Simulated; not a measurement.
**HBrF (doublet): inputs that go wrong at distance Br1–H2 along a hydrogen transfer = 1.915 Å**

2 inputs are run for HBrF (doublet) as typed; the log has to tell whether the result can be used and what must change.

The runs use an electronic-structure code, Gaussian basis; the settings change from run to run.

## 1. The system

The geometry derives from fragments relaxed apart (PBE0/def2-TZVP) and kept rigid, so it is no stationary point. A hydrogen atom is moved between rigid fragments. No spin-orbit coupling is included. The filled d shell of Br counts as core when cores are frozen.

3 atoms, charge 0, spin multiplicity 2.

Atoms are counted from 1 here; the program's logs count them from 0.

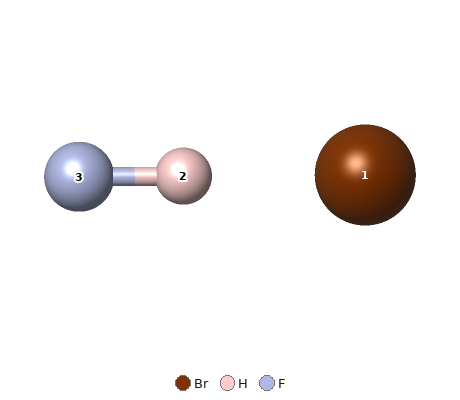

The geometry (bromine brown, hydrogen pink, fluorine light blue); atoms are numbered from 1 in the order of the file.

Geometry (Å):

```xyz
3
BrFH
Br    0.00000    0.00000   -1.64267
H     0.00000    0.00000    0.27233
F     0.00000    0.00000    1.37033
```

## 2. Attempt 1

The input, in.yaml:

```yaml
crystal:
  periodic: [false, false, false]
  atoms:
    - {symbol: Br, position_ang: [0.000000, 0.000000, -3.104148]}
    - {symbol: H, position_ang: [0.000000, 0.000000, 0.514628]}
    - {symbol: F, position_ang: [0.000000, 0.000000, 2.589518]}
basis:
  gaussian: {orbitals: cc-pVDZ}
magnetization: {spin_polarized: false, initial_magnetization: 1}
correlation: {method: sc_nevpt2, electrons: outside_noble_gas, active_space: {window: {electrons: 7, orbitals: 4}, states: [{multiplicity: 2, weights: [0.5, 0.5, 1]}]}}
scf: {lower_state_search: full}
```

Started as:

```bash
$ dft run in.yaml --threads 1 --pin off --events-out ev --progress --plain --max-ram 2393MiB
```

Standard output, cut to the lines that bear on the results:

```text
Functional definition: HF
  name "HF"
  cite "Fock, Z. Phys. 61, 126 (1930) doi:10.1007/BF01340294"
  parent pbe
[...]
755 factors; integrals over basis functions are off by at most 1.1e-7 eV
[...]
mean field -72711.91458183 eV, -2672.1135749763 hartree, gradient 1.5e-6 eV, S^2 0.750000; 19 other end points of the search recorded, 0 dependent functions left out
reference -72711.91458183 eV, -2672.1135749763 hartree; 23, 22 occupied and 23, 24 virtual orbitals, 755 factors
state -72711.90402904 eV, -2672.1131871684 hartree
state -72711.90402904 eV, -2672.1131871684 hartree
state -72711.81248295 eV, -2672.1098229117 hartree
state -72711.90402904 eV, -2672.1131871684 hartree; corrected -72720.69164820 eV, -2672.4361262160 hartree
state -72711.90402904 eV, -2672.1131871684 hartree; corrected -72720.69164820 eV, -2672.4361262160 hartree
state -72711.81248295 eV, -2672.1098229117 hartree; corrected -72720.60506304 eV, -2672.4329442703 hartree
WARN: 1 active orbitals are nearly empty or full. The corrections depend on them more than the energy does, and are more stable in an active space without them
Total energy: -72720.64835562 eV, -2672.4345352431 hartree
```

Run time: 14 s. Hardware: 1 thread of Intel Xeon Platinum 8259CL at 2.50GHz, shared host.

**Diagnosis.** The run converged, which proves nothing about the input. The coordinates are scaled by the bohr-ångström factor. The shortest distance is 2.07 Å, against 1.10 Å in the geometry of step 1. Its energy belongs to another geometry. Fix: restore the coordinates in ångström.

## 3. Attempt 2

The input, in.yaml:

```yaml
crystal:
  periodic: [false, false, false]
  atoms:
    - {symbol: Br, position_ang: [0.050000, 0.300000, 0.272333]}
    - {symbol: H, position_ang: [0.000000, 0.000000, 0.272333]}
    - {symbol: F, position_ang: [0.000000, 0.000000, 1.370333]}
basis:
  gaussian: {orbitals: def2-SVP}
magnetization: {spin_polarized: false, initial_magnetization: 1}
correlation: {active_space: {window: {electrons: 3, orbitals: 7}}}
output: {forces: true}
```

Launched as before.

Standard output, cut to the lines that bear on the results:

```text
Functional definition: HF
  name "HF"
  cite "Fock, Z. Phys. 61, 126 (1930) doi:10.1007/BF01340294"
  parent pbe
[...]
490 factors; integrals over basis functions are off by at most 6.9e-4 eV
[...]
mean field -72378.16740036 eV, -2659.8485922792 hartree, gradient 3.7e-6 eV, S^2 0.750000; 0 other end points of the search recorded, 0 dependent functions left out
reference -72378.16740036 eV, -2659.8485922792 hartree; 23, 22 occupied and 28, 29 virtual orbitals, 490 factors
state -72378.77316779 eV, -2659.8708538218 hartree
[...]
Total energy: -72378.77316779 eV, -2659.8708538218 hartree
Atom 0 at     0.050000     0.300000     0.272333 Å, force   374.918675  2249.512050  -114.588041 eV/Å
Atom 1 at     0.000000     0.000000     0.272333 Å, force  -369.700639 -2218.203838   -11.428020 eV/Å
Atom 2 at     0.000000     0.000000     1.370333 Å, force    -5.218035   -31.308213   126.016061 eV/Å
Dipole moment:    -0.015862    -0.140724     0.179277 e Å
```

Wall time 16 s (1 thread of Intel Xeon Platinum 8259CL at 2.50GHz, shared host).

What is wrong: The run converged, which proves nothing about the input. One atom lies on top of another. The shortest distance is 0.30 Å, against 1.10 Å in the geometry of step 1. Its energy belongs to another geometry. Fix: restore its position.

## 4. Summary

```tsv
attempt	level	ended	cause	time
1	NEVPT2(7,4)/cc-pVDZ	converged	the coordinates are scaled by the bohr-ångström factor	14 s
2	CASSCF(3,7)/def2-SVP	converged	one atom lies on top of another	16 s
```

2 converged. The input that converges on a wrong geometry or spin is the dangerous one: no error points at it, so geometry and ⟨S²⟩ have to be checked.
